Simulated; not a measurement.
# Counting the atoms in a cell of CuTe₂

CuTe₂, cubic, space group Pa3̄ (No. 205), with a = 6.453 Å. Cell and atoms were relaxed with LDA.

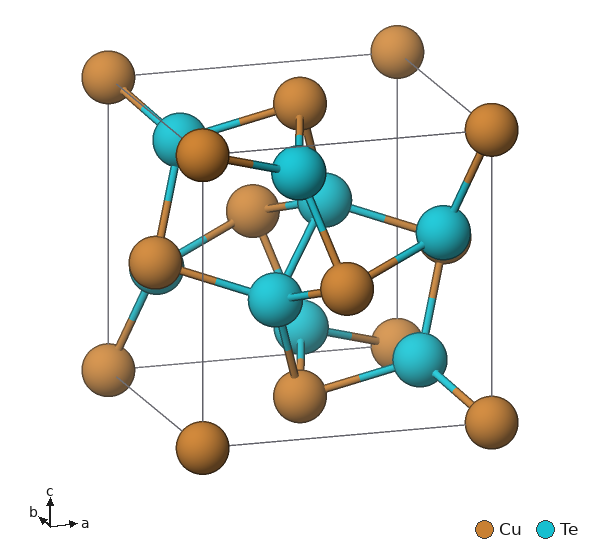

An atom on a face belongs half to this cell, one on an edge a quarter and one at a corner an eighth, since the neighbouring cells share it. That gives:

```
element        place  drawn  share of each  atoms
     Cu  at a corner      8            1/8      1
     Cu    on a face      6            1/2      3
     Te       inside      8              1      8
```

So the cell holds 4 Cu and 8 Te, which is four formula units of CuTe₂.

Its volume is 268.70 Å³ and the atoms in it weigh 1274.98 u, so the density is 1274.98 × 1.6605 / 268.70 = 7.88 g/cm³.

The structure is taken as given: this run doesn't tell whether it is the form that the compound takes at room conditions.

Run time: 1.7 min on 4 threads of Arm Neoverse V1, shared host (cell relaxation, LDA, CuTe2, 12 atoms, k-mesh 6×6×6, cutoff 420 eV).
